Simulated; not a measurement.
# ThSO: band edges against volume, part 3 of 4

Aim: follow the gap, extrema and masses of ThSO with volume.

DFT PBEsol, scalar-relativistic, plane waves, PAW.

So far, gap on the ground-state mesh (eV): step 2 (run at the given cell) 0.983; step 3 (effective masses) 0.983; step 6 (curvature at the band edges, V/V0 1.05) 1.13.

## 9. Curvature at the band edges, V/V0 1.025

input.yaml

```yaml
crystal:
  lattice:
    - [3.9881816175, 0.0, 0.0]
    - [0.0, 3.9881816175, 0.0]
    - [0.0, 0.0, 6.8276066404]
  atoms:
    - { symbol: Th, position: [0.0, 0.5, 0.1974784867] }
    - { symbol: Th, position: [0.5, 0.0, 0.8025215133] }
    - { symbol: S, position: [0.0, 0.5, 0.6392959061] }
    - { symbol: S, position: [0.5, 0.0, 0.3607040939] }
    - { symbol: O, position: [0.0, 0.0, 0.0] }
    - { symbol: O, position: [0.5, 0.5, 0.0] }
kpoints:
  mp_grid: { grid: [8, 8, 4] }
hamiltonian:
  xc: pbesol
scf:
  occupations: { method: gaussian, width: 0.01 }
  n_extra_bands: 12
output:
  eigenvalues: true
  eigenstates:
    kpoints:
      - [0.0, 0.0, 0.0]
      - [0.005077911, 0.0, 0.0]
      - [0.0, 0.005077911, 0.0]
      - [0.0, 0.0, 0.008693179]
      - [0.003590625, 0.003590625, 0.0]
      - [0.003590625, -0.003590625, 0.0]
      - [0.003590625, 0.0, 0.006147006]
      - [0.003590625, 0.0, -0.006147006]
      [... 98 more points cut here ...]
checkpoint:
  read: start.run
  write: ck
  compress: false
  write_wavefunctions: false
  write_every: 100000
```

Command:

```sh
> dft run input.yaml --threads 4 --pin off --max-ram 9216MiB --backend cpu --events-out ev --progress --plain --runs-dir out
```

Numbers of over 12 decimals in the logs are rounded to 6 here.

Output:

```text
[...]
Crystal: 6 atoms, lattice volume = 108.597 Å³
Basis set: ecut = 420 eV, 2127 PW (Γ)
Bands: 36, of which v1, the nominal top of the filled ones, is band 24 counted from 1 (23 counted from 0)
Symmetry: 16 space group operations
[...]
k-points: 45 of 256
[...]
--- Band table (eV; the first three rows and the last of 45) ---
  k-point 0: bands = [... 20 lower, 10.0530, 11.8272, 11.8535, 11.8535, 12.9135, 14.2247, 14.7716, 15.0144, ... 8 higher]
  k-point 1: bands = [... 20 lower, 10.2879, 11.3133, 11.6470, 11.6470, 13.1082, 14.0415, 14.7879, 15.0824, ... 8 higher]
  k-point 2: bands = [... 20 lower, 10.5989, 10.6092, 11.3503, 11.3503, 13.5556, 13.6037, 14.8089, 15.0969, ... 8 higher]
  k-point 44: bands = [... 20 lower, 10.7553, 10.7553, 10.8541, 10.8541, 14.8244, 14.8244, 14.9367, 14.9367, ... 8 higher]
[key lines of the parts left out:]
SCF converged after 2 iterations
Free energy (F): -29017.196358 eV
Fermi energy:    12.383518 eV
```

It took 6.4 s on 4 threads of Arm Neoverse V1, shared host; peak memory 0.49 GiB; 24 s of CPU time.

At V/V0 = 1.025 the gap is 1.06 eV, from Γ to Γ, against 1.13 eV (Γ to Γ) at 1.05.

## 10. Another volume, V/V0 0.975

The next volume of the series.

The cell differs from the one that the last finished run ended in (a 3.988 → 3.930 Å, b 3.988 → 3.930 Å, c 6.828 → 6.689 Å).

input.yaml

```yaml
crystal:
  lattice:
    - [3.9296959044, 0.0, 0.0]
    - [0.0, 3.9296959044, 0.0]
    - [0.0, 0.0, 6.6893082441]
  atoms:
    - { symbol: Th, position: [0.0, 0.5, 0.199094227] }
    - { symbol: Th, position: [0.5, 0.0, 0.800905773] }
    - { symbol: S, position: [0.0, 0.5, 0.6385959821] }
    - { symbol: S, position: [0.5, 0.0, 0.3614040179] }
    - { symbol: O, position: [0.0, 0.0, 0.0] }
    - { symbol: O, position: [0.5, 0.5, 0.0] }
kpoints:
  mp_grid: { grid: [8, 8, 4] }
hamiltonian:
  xc: pbesol
scf:
  occupations: { method: gaussian, width: 0.02 }
output:
  forces: true
  stress: true
  eigenvalues: true
  write_density: true
  write_potential: true
  elf: true
  volumetric_format: npy
relax:
  adjacent_minimum: "off"
  f_tol: 0.001
  max_steps: 60
  cell: { stress_tol: 0.02, fix: [volume] }
```

Output:

```text
[...]
Crystal: 6 atoms, lattice volume = 103.300 Å³
Basis set: ecut = 420 eV, 2063 PW (Γ), exchange–correlation on 54×54×90 points (8 copies of the dense FFT grid, shifted against one another)
Bands: 30, of which v1, the nominal top of the filled ones, is band 24 counted from 1 (23 counted from 0)
Symmetry: 16 space group operations
[...]
k-points: 45 of 256
[...]
cell:  # Å, volume = 103.2997 Å³
    - [3.931517, 0.0, 0.0]
    - [0.0, 3.931517, 0.0]
    - [0.0, 0.0, 6.683114]
  atoms:
    - { symbol: Th, position: [0, 0.500000, 0.200567] }
    - { symbol: Th, position: [0.500000, 0, 0.799433] }
    - { symbol: S, position: [0, 0.500000, 0.638116] }
    - { symbol: S, position: [0.500000, 0, 0.361884] }
    - { symbol: O, position: [0, 0.0, 0] }
    - { symbol: O, position: [0.500000, 0.500000, 0] }
[key lines of the parts left out:]
SCF converged after 4 iterations
Free energy (F): -29017.290475 eV
Fermi energy:    13.129055 eV
P = ⅓ Tr σ = 0.6492 GPa (6.492 kbar)
```

It took 18 s on 4 threads; peak memory 0.51 GiB.

Step by step:

| step | energy less that of the first step (eV) | largest force component (eV/Å) | pressure (GPa) | volume (Å³) |
| --- | --- | --- | --- | --- |
| 1 | 0.0000 | 0.2454 | 0.97 | 103.30 |
| 2 | 0.0086 | 0.5315 | 0.07 | 103.30 |
| 3 | -0.0025 | 0.0231 | 0.65 | 103.30 |
| 4 | -0.0025 | 0.0249 | 0.64 | 103.30 |
| 5 | -0.0025 | 0.0002 | 0.65 | 103.30 |
| 6* | -0.0025 | 0.0003 | 0.65 | 103.30 |

Relaxation steps marked * repeat the geometry before them on a plane-wave basis chosen anew for their cell, so energy and pressure can jump there. Relaxation steps 2, 4 were tried and not accepted.

Forces are held to the 16 operations that the run works with; a distortion that breaks them can't arise in this run.

| conventional cell, symmetrised | before | after | change |
| --- | --- | --- | --- |
| a (Å) | 3.930 | 3.932 | +0.0 % |
| b (Å) | 3.930 | 3.932 | +0.0 % |
| c (Å) | 6.689 | 6.683 | -0.1 % |
| volume (Å³/atom) | 17.22 | 17.22 | -0.0 % |

Final coordinates:

```cif
data_structure
_symmetry_space_group_name_H-M 'P 1'
_symmetry_Int_Tables_number 1
_cell_length_a 3.9315
_cell_length_b 3.9315
_cell_length_c 6.6831
_cell_angle_alpha 90.000
_cell_angle_beta 90.000
_cell_angle_gamma 90.000
_cell_volume 103.30
loop_
_atom_site_label
_atom_site_type_symbol
_atom_site_fract_x
_atom_site_fract_y
_atom_site_fract_z
_atom_site_occupancy
Th1 Th 0.00000 0.50000 0.20057 1
Th2 Th 0.50000 0.00000 0.79943 1
S3 S 0.00000 0.50000 0.63812 1
S4 S 0.50000 0.00000 0.36188 1
O5 O 0.00000 0.00000 0.00000 1
O6 O 0.50000 0.50000 0.00000 1
```

The relaxation ends with a largest force component of 2.6e-4 eV/Å.

## 11. Band mesh and path, V/V0 0.975

input.yaml

```yaml
crystal:
  lattice:
    - [3.9315167, 0.0, 0.0]
    - [0.0, 3.9315167, 0.0]
    - [0.0, 0.0, 6.6831136665]
  atoms:
    - { symbol: Th, position: [0.0, 0.5, 0.2005671135] }
    - { symbol: Th, position: [0.5, 0.0, 0.7994328865] }
    - { symbol: S, position: [0.0, 0.5, 0.6381157692] }
    - { symbol: S, position: [0.5, 0.0, 0.3618842308] }
    - { symbol: O, position: [0.0, 0.0, 0.0] }
    - { symbol: O, position: [0.5, 0.5, 0.0] }
kpoints:
  mp_grid: { grid: [8, 8, 4] }
  band_path:
    path:
      - [[0.0, 0.0, 0.0], [0.0, 0.5, 0.0], [0.5, 0.5, 0.0], [0.0, 0.0, 0.0], [0.0, 0.0, 0.5], [0.0, 0.5, 0.5], [0.5, 0.5, 0.5], [0.0, 0.0, 0.5]]
      - [[0.0, 0.5, 0.0], [0.0, 0.5, 0.5]]
      - [[0.5, 0.5, 0.0], [0.5, 0.5, 0.5]]
    npoints: 8
hamiltonian:
  xc: pbesol
scf:
  occupations: { method: gaussian, width: 0.01 }
  n_extra_bands: 12
output:
  eigenvalues: true
  boltztrap: { nscf_kmesh: [10, 10, 6] }
checkpoint:
  read: start.run
  write: ck
  compress: false
  write_wavefunctions: false
  write_every: 100000
```

Output:

```text
[...]
Crystal: 6 atoms, lattice volume = 103.300 Å³
Basis set: ecut = 420 eV, 2063 PW (Γ)
Bands: 36, of which v1, the nominal top of the filled ones, is band 24 counted from 1 (23 counted from 0)
Symmetry: 16 space group operations
[...]
k-points: 45 of 256
[...]
--- Band table (eV; the first three rows and the last of 45) ---
  k-point 0: bands = [... 20 lower, 10.7328, 12.6752, 12.6834, 12.6834, 13.5744, 15.1032, 15.7503, 15.9581, ... 8 higher]
  k-point 1: bands = [... 20 lower, 10.9968, 12.1326, 12.4547, 12.4547, 13.7948, 14.8852, 15.7711, 16.0308, ... 8 higher]
  k-point 2: bands = [... 20 lower, 11.3466, 11.3837, 12.1199, 12.1199, 14.2709, 14.4087, 15.8016, 16.0242, ... 8 higher]
  k-point 44: bands = [... 20 lower, 11.5875, 11.5875, 11.6989, 11.6989, 15.8134, 15.8134, 15.8908, 15.8908, ... 8 higher]
[key lines of the parts left out:]
SCF converged after 2 iterations
Free energy (F): -29017.290520 eV
Fermi energy:    13.128940 eV
```

It took 6.7 s on 4 threads; peak memory 0.48 GiB; 26 s of CPU time.

The electronic bands at the labelled points (eV, zero at the Fermi level of the run; v1 is the highest filled band, c1 the lowest empty one):

| point | v4 | v3 | v2 | v1 | c1 | c2 | c3 | c4 |
| --- | --- | --- | --- | --- | --- | --- | --- | --- |
| Γ | -2.40 | -0.45 | -0.45 | -0.45 | 0.45 | 1.97 | 2.62 | 2.83 |
| X | -2.54 | -2.54 | -1.85 | -1.85 | 2.50 | 2.50 | 3.06 | 3.06 |
| M | -2.47 | -2.47 | -1.50 | -1.50 | 2.46 | 2.46 | 3.13 | 3.13 |
| Γ | -2.40 | -0.45 | -0.45 | -0.45 | 0.45 | 1.97 | 2.62 | 2.83 |
| Z | -1.78 | -1.75 | -1.01 | -1.01 | 1.14 | 1.28 | 2.67 | 2.90 |
| R | -2.31 | -2.31 | -1.64 | -1.64 | 2.48 | 2.48 | 3.02 | 3.02 |
| A | -1.54 | -1.54 | -1.43 | -1.43 | 2.68 | 2.68 | 2.76 | 2.76 |
| Z | -1.78 | -1.75 | -1.01 | -1.01 | 1.14 | 1.28 | 2.67 | 2.90 |
| jump to X | -2.54 | -2.54 | -1.85 | -1.85 | 2.50 | 2.50 | 3.06 | 3.06 |
| R | -2.31 | -2.31 | -1.64 | -1.64 | 2.48 | 2.48 | 3.02 | 3.02 |
| jump to M | -2.47 | -2.47 | -1.50 | -1.50 | 2.46 | 2.46 | 3.13 | 3.13 |
| A | -1.54 | -1.54 | -1.43 | -1.43 | 2.68 | 2.68 | 2.76 | 2.76 |

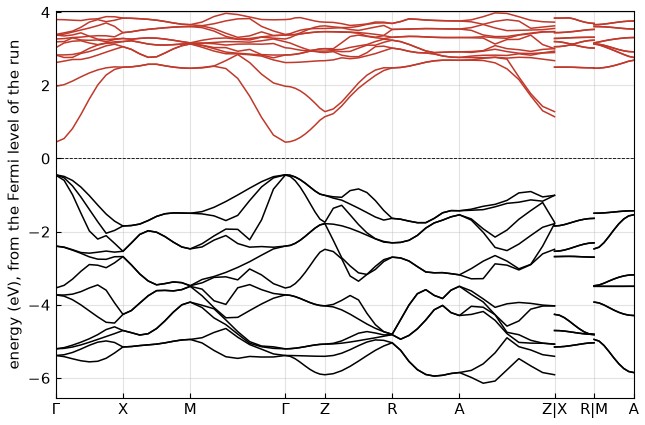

Electronic bands along the path; lines of filled and empty bands in two colours.

On this path the gap is direct, 0.89 eV, with the valence top at Γ and the conduction bottom at Γ.

## 12. Effective masses, V/V0 0.975

input.yaml, the sections that differ from step 11:

```yaml
kpoints:
  mp_grid: { grid: [8, 8, 4] }
output:
  eigenvalues: true
  eigenstates:
    kpoints:
      - [0.0, 0.0, 0.0]
      - [0.005005763, 0.0, 0.0]
      - [0.0, 0.005005763, 0.0]
      - [0.0, 0.0, 0.008509205]
      - [0.003539609, 0.003539609, 0.0]
      - [0.003539609, -0.003539609, 0.0]
      - [0.003539609, 0.0, 0.006016916]
      - [0.003539609, 0.0, -0.006016916]
      [... 98 more points cut here ...]
# crystal, hamiltonian, scf, checkpoint: as in step 11
```

Output:

```text
[...]
Crystal: 6 atoms, lattice volume = 103.300 Å³
Basis set: ecut = 420 eV, 2063 PW (Γ)
Bands: 36, of which v1, the nominal top of the filled ones, is band 24 counted from 1 (23 counted from 0)
Symmetry: 16 space group operations
[...]
k-points: 45 of 256
[...]
--- Band table (eV; the first three rows and the last of 45) ---
  k-point 0: bands = [... 20 lower, 10.7328, 12.6752, 12.6834, 12.6834, 13.5744, 15.1032, 15.7503, 15.9581, ... 8 higher]
  k-point 1: bands = [... 20 lower, 10.9968, 12.1326, 12.4547, 12.4547, 13.7948, 14.8852, 15.7711, 16.0308, ... 8 higher]
  k-point 2: bands = [... 20 lower, 11.3466, 11.3837, 12.1199, 12.1199, 14.2709, 14.4087, 15.8016, 16.0242, ... 8 higher]
  k-point 44: bands = [... 20 lower, 11.5875, 11.5875, 11.6989, 11.6989, 15.8134, 15.8134, 15.8908, 15.8908, ... 8 higher]
[key lines of the parts left out:]
SCF converged after 2 iterations
Free energy (F): -29017.290520 eV
Fermi energy:    13.128940 eV
```

It took 6.1 s on 4 threads; peak memory 0.48 GiB.

At V/V0 = 0.975 the gap is 0.89 eV, from Γ to Γ, against 1.06 eV (Γ to Γ) at 1.025.

## 13. Another volume, V/V0 0.95

The next volume of the series.

The cell differs from the one that the last finished run ended in (a 3.932 → 3.896 Å, b 3.932 → 3.896 Å, c 6.683 → 6.632 Å).

input.yaml

```yaml
crystal:
  lattice:
    - [3.8958175298, 0.0, 0.0]
    - [0.0, 3.8958175298, 0.0]
    - [0.0, 0.0, 6.631638924]
  atoms:
    - { symbol: Th, position: [0.0, 0.5, 0.199094227] }
    - { symbol: Th, position: [0.5, 0.0, 0.800905773] }
    - { symbol: S, position: [0.0, 0.5, 0.6385959821] }
    - { symbol: S, position: [0.5, 0.0, 0.3614040179] }
    - { symbol: O, position: [0.0, 0.0, 0.0] }
    - { symbol: O, position: [0.5, 0.5, 0.0] }
kpoints:
  mp_grid: { grid: [8, 8, 4] }
hamiltonian:
  xc: pbesol
scf:
  occupations: { method: gaussian, width: 0.02 }
output:
  forces: true
  stress: true
  eigenvalues: true
relax:
  adjacent_minimum: "off"
  f_tol: 0.001
  max_steps: 60
  cell: { stress_tol: 0.02, fix: [volume] }
```

Output:

```text
[...]
Crystal: 6 atoms, lattice volume = 100.651 Å³
Basis set: ecut = 420 eV, 1967 PW (Γ), exchange–correlation on 54×54×90 points (8 copies of the dense FFT grid, shifted against one another)
Bands: 30, of which v1, the nominal top of the filled ones, is band 24 counted from 1 (23 counted from 0)
Symmetry: 16 space group operations
[...]
k-points: 45 of 256
[...]
--- Relaxed structure (6 steps of the walk, 5 accepted, 1 SCFs on fresh bases) ---
[...]
cell:  # Å, volume = 100.6510 Å³
    - [3.900796, 0, 0]
    - [0, 3.900796, 0]
    - [0, 0, 6.614721]
  atoms:
    - { symbol: Th, position: [0, 0.5, 0.201999] }
    - { symbol: Th, position: [0.5, 0.0, 0.798001] }
    - { symbol: S, position: [0, 0.5, 0.637911] }
    - { symbol: S, position: [0.5, 0, 0.362089] }
    - { symbol: O, position: [0, 0.0, 0] }
    - { symbol: O, position: [0.5, 0.5, 0] }
[key lines of the parts left out:]
SCF converged after 5 iterations
Free energy (F): -29017.246459 eV
Fermi energy:    13.532604 eV
P = ⅓ Tr σ = 4.7666 GPa (47.666 kbar)
```

Elapsed: 19 s, on 4 threads; peak memory 0.5 GiB; 72 s of CPU time.

Step by step:

| step | energy less that of the first step (eV) | largest force component (eV/Å) | pressure (GPa) | volume (Å³) |
| --- | --- | --- | --- | --- |
| 1 | 0.0000 | 0.5176 | 5.43 | 100.65 |
| 2 | 0.0337 | 1.0937 | 3.67 | 100.65 |
| 3 | -0.0106 | 0.0071 | 4.76 | 100.65 |
| 4 | -0.0106 | 0.0061 | 4.77 | 100.65 |
| 5 | -0.0106 | 0.0027 | 4.77 | 100.65 |
| 6 | -0.0106 | 0.0000 | 4.77 | 100.65 |
| 7* | -0.0107 | 0.0000 | 4.77 | 100.65 |

Relaxation steps marked * repeat the geometry before them on a plane-wave basis chosen anew for their cell, so energy and pressure can jump there. Relaxation step 2 was tried and not accepted.

The run keeps the 16 symmetry operations that it works with, so distortions that break them were not tested.

| conventional cell, symmetrised | before | after | change |
| --- | --- | --- | --- |
| a (Å) | 3.896 | 3.901 | +0.1 % |
| b (Å) | 3.896 | 3.901 | +0.1 % |
| c (Å) | 6.632 | 6.615 | -0.3 % |
| volume (Å³/atom) | 16.78 | 16.78 | +0.0 % |

The atoms that moved most (Å, as changes of fractional coordinates times the final cell):

| atom | dx | dy | dz | length |
| --- | --- | --- | --- | --- |
| Th2 | 0.000 | 0.000 | -0.019 | 0.019 |
| Th1 | 0.000 | 0.000 | 0.019 | 0.019 |

Final coordinates:

```xyz
6
Lattice="3.9008 0.0000 0.0000 0.0000 3.9008 0.0000 0.0000 0.0000 6.6147" Properties=species:S:1:pos:R:3 pbc="T T T"
Th    0.0000    1.9504    1.3362
Th    1.9504    0.0000    5.2786
S     0.0000    1.9504    4.2196
S     1.9504    0.0000    2.3951
O     0.0000    0.0000    0.0000
O     1.9504    1.9504    0.0000
```

The relaxation ends with a largest force component of 2.0e-5 eV/Å.

[end of part 3 of 4]

[Launcher and loader lines and one remark on files are left out of these logs.]

[Logs are printed without paths, hosts, clocks, repeated set-up lines and the standing remarks that a program may print on its own settings, such as how far it seeks lower states.]

[Hosts, paths, dates, database ids (printed as entryN), source tags and the programs' standing remarks are cut or masked in the printed files.]
